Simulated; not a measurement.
# Energy of TiO₂ along a strain of the cell

System: TiO₂ (P-42₁m, 6 atoms in the cell).
Method: DFT LDA, scalar-relativistic, plane waves, PAW, PAW set soft_1, no spin polarisation.

The 7 runs differ only in the geometry, by a strain of the cell at fixed fractional positions. Against run 4, the strain is εxx = η and εyy = η. The structure derives from an entry of the Crystallography Open Database.

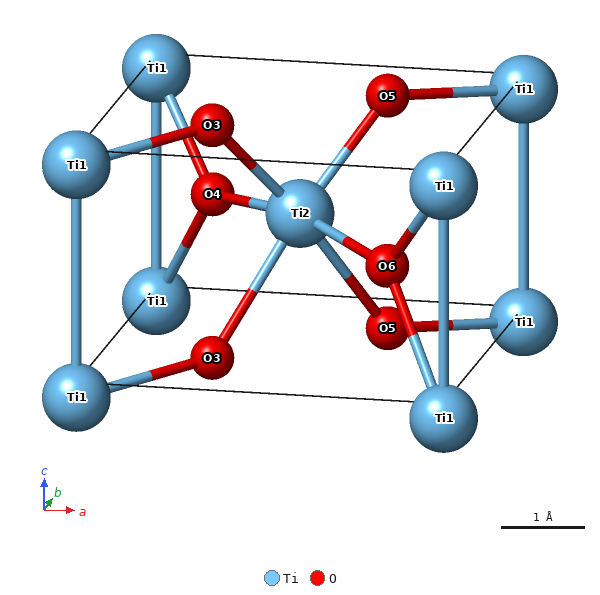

Figure 1. The structure of run 4 (ball-and-stick view of the cell of the calculation, seen slightly off an axis; atoms are numbered from 1 in the order of the input).

### Input of run 4
```yaml
crystal:
  lattice:
    - [4.5491223638, 0.0, 0.0]
    - [0.0, 4.5491223638, 0.0]
    - [0.0, 0.0, 2.9174869449]
  atoms:
    - { symbol: Ti, position: [0.0, 0.0, -0.0641648115] }
    - { symbol: Ti, position: [0.5, 0.5, 0.5641648115] }
    - { symbol: O, position: [0.3039457558, 0.3039457558, 0.0071662676] }
    - { symbol: O, position: [0.1960542442, 0.8039457558, 0.4928337324] }
    - { symbol: O, position: [0.6960542442, 0.6960542442, 0.0071662676] }
    - { symbol: O, position: [0.8039457558, 0.1960542442, 0.4928337324] }
basis:
  ecutwfc: 520.0
kpoints:
  mp_grid: { grid: [6, 6, 10] }
hamiltonian:
  xc: lda
  pseudopotentials: { kind: paw, paw: { folder: soft_1 } }
scf:
  occupations: { method: gaussian, width: 0.05 }
output:
  forces: true
  stress: true
  eigenvalues: true
```

Command:
```bash
dft run input.yaml --threads 4 --pin off --max-ram 8192MiB --backend cpu --events-out ev --progress --plain --runs-dir out
```

Run 2 differs from it as follows:
```diff
-    - [4.5491223638, 0.0, 0.0]
-    - [0.0, 4.5491223638, 0.0]
+    - [4.4276607967, 0.0, 0.0]
+    - [0.0, 4.4276607967, 0.0]
```

### Results, with one run withheld

| run | strain parameter η (%) | free energy per atom, from the lowest run given (meV) | pressure (GPa) | gap on the mesh (eV) |
| --- | --- | --- | --- | --- |
| 1 | −4.0000 | 75.79 | 28.38 | 2.46 |
| 2 | −2.6700 | ? | ? | ? |
| 3 | −1.3300 | 11.48 | 11.23 | 2.35 |
| 4 | 0.0000 | 0.00 | 4.14 | 2.31 |
| 5 | 1.3300 | 0.53 | −2.13 | 2.27 |
| 6 | 2.6700 | 12.10 | −7.68 | 2.25 |
| 7 | 4.0000 | 33.53 | −12.52 | 2.22 |

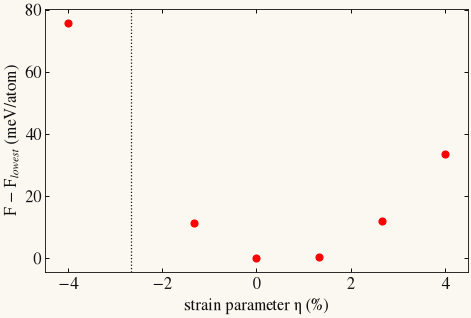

Figure 2. Free energy per atom of the runs given; the dotted line marks run 2.

What should run 2 give?

A cubic polynomial in the coordinate, fitted to the 6 runs given, misses them by at most 0.04 meV per atom. With x = η − 0.4450, it reads F = −1.1399 − 0.99739 x + 3.3099 x² − 0.080778 x³ (meV per atom). At run 2 it gives 36.53 meV per atom, and the run itself gives 36.43. The fit has its minimum at η = 0.5965 %. The gap on the mesh goes, without turning, from 2.46 eV in run 1 to 2.22 eV in run 7; run 2 has 2.40 eV. These are gaps of this functional on this mesh, which can miss the band edges; they aren't the measured gap.

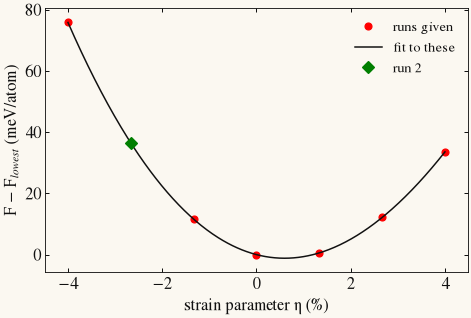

Figure 3. The fit and the withheld run.

### Output, shortened to warnings, some set-up lines, iterations and results (run 2)
```
Warning: [file] the record states the generating functional pbe (its physics header spells it `PBE`), which answers neither for hamiltonian.xc's functional nor for the lda family's — results may be inconsistent (PPs are generated against a specific XC)
Warning: [file] the record states the generating functional pbe (its physics header spells it `PBE`), which answers neither for hamiltonian.xc's functional nor for the lda family's — results may be inconsistent (PPs are generated against a specific XC)
Basis set: ecut = 520 eV, 1567 PW (Γ)
Symmetry: 8 space group operations
k-points: 60 of 360 (time reversal used)
Initial density: superposition of atomic densities (chi_scale 0.1, normalization cell, long waves kept (reshape's long-wave potential 0.00 eV rms))
[...]
SCF iter   1: F=—  HF=-7130.697595 eV  |F-HF|=—  |Δ(HF+E_count)|=         —  Δρ=6.68e-2  dr2=2.33e0  ethr=3.10e-3  ⟨swp⟩=5.7  Hψ=6305  notcnv=0
SCF iter   2: F=—  HF=-7130.298192 eV  |F-HF|=—  |Δ(HF+E_count)|=   3.99e-1  Δρ=3.55e-2  dr2=6.79e-1  ethr=3.10e-3  ⟨swp⟩=2.9  Hψ=3411  notcnv=0  defer=89
SCF iter   3: F=—  HF=-7130.123738 eV  |F-HF|=—  |Δ(HF+E_count)|=   1.74e-1  Δρ=7.07e-3  dr2=3.47e-2  ethr=1.41e-3  ⟨swp⟩=2.0  Hψ=2843  notcnv=0  defer=89
SCF iter   4: F=—  HF=-7130.116890 eV  |F-HF|=—  |Δ(HF+E_count)|=   6.85e-3  Δρ=1.89e-3  dr2=2.15e-3  ethr=7.23e-5  ⟨swp⟩=2.1  Hψ=2839  notcnv=0  defer=90
SCF iter   5: F=—  HF=-7130.116888 eV  |F-HF|=—  |Δ(HF+E_count)|=   1.96e-6  Δρ=3.57e-4  dr2=7.37e-5  ethr=4.48e-6  ⟨swp⟩=2.3  Hψ=2323  notcnv=0  defer=30
SCF iter   6: F=—  HF=-7130.116872 eV  |F-HF|=—  |Δ(HF+E_count)|=   1.65e-5  Δρ=8.04e-5  dr2=3.02e-6  ethr=1.54e-7  ⟨swp⟩=2.2  Hψ=2731  notcnv=0  defer=30
SCF iter   7: F=—  HF=-7130.116872 eV  |F-HF|=—  |Δ(HF+E_count)|=   2.31e-7  Δρ=1.93e-5  dr2=1.94e-7  ethr=6.28e-9  ⟨swp⟩=2.8  Hψ=3381  notcnv=0  defer=30
SCF iter   8: F=-7130.116872 eV  HF=-7130.116872 eV  |F-HF|=8.73e-11  |Δ(HF+E_count)|=   2.46e-9  Δρ=2.98e-6  dr2=3.88e-9  ethr=2.08e-10  ⟨swp⟩=6.7  Hψ=6510  notcnv=0
SCF 1 converged in 8 iterations: F = -7130.116872 eV  dr2 = 3.88e-9
SCF converged after 8 iterations
Free energy (F): -7130.116872 eV
Harris-Foulkes:  -7130.116872 eV  (|F-HF|=8.73e-11)
Internal energy: -7130.116872 eV  (E = F + TS)
E sigma→0 (E₀):  -7130.116872 eV
Fermi energy:    11.153765 eV
--- Per-component energies (eV) ---
  E_band       = -341.783398
  E_kinetic    = 1240.733179
  E_local      = -3066.474945  (includes V_loc(G=0)·N_el)
  E_nonlocal   = 344.106569
  E_hartree    = 1161.160355
  E_xc         = -516.074583
  E_vxc        = -657.684404  (∫ρ·V_xc dr)
  E_paw        = -2593.454028  (= ΣΔE_a)
  E_vpaw       = -524.783523  (= ΣTr[D̂ρ^β])
  E_aug_tail   = 0.000803  (compensation charges beyond the density's cutoff)
  E_ewald      = -3701.153809
  E_core_change = 1.039587  (= ΣΔE_core)
  E_smearing   = -0.000000  (= −TS)
  E_closure    = -0.000000  (closes the sum)
  Σ components = -7130.116872   (vs F -7130.116872, Δ=0.00e0)
--- Forces (eV/Å), atoms counted from 1 ---
  atom   1  Ti    -0.00000000     0.00000000     1.29065739
  atom   2  Ti     0.00000000     0.00000000    -1.29065739
  atom   3  O     -0.48775399    -0.48775399     0.55729360
  atom   4  O      0.48775399    -0.48775399    -0.55729360
  atom   5  O      0.48775399     0.48775399     0.55729360
  atom   6  O     -0.48775399     0.48775399    -0.55729360
  max |Σ_I F_I| component: 5.55e-17 eV/Å
--- Stress (GPa, compression-positive) ---
       19.589983       0.000000      -0.000000
        0.000000      19.589983       0.000000
       -0.000000      -0.000000      18.769620
  P = ⅓ Tr σ = 19.3165 GPa (193.165 kbar)
```

Warnings of the run: the PAW datasets were made with another functional.

Cost: 7 timed runs behind this (LDA single point; inputs of 6 atoms) needed 1.7 to 2.5 s of wall time each (median 1.9 s), on 4 threads of Intel Xeon 6975P-C (Granite Rapids). The hosts were shared, and the program was a development build.
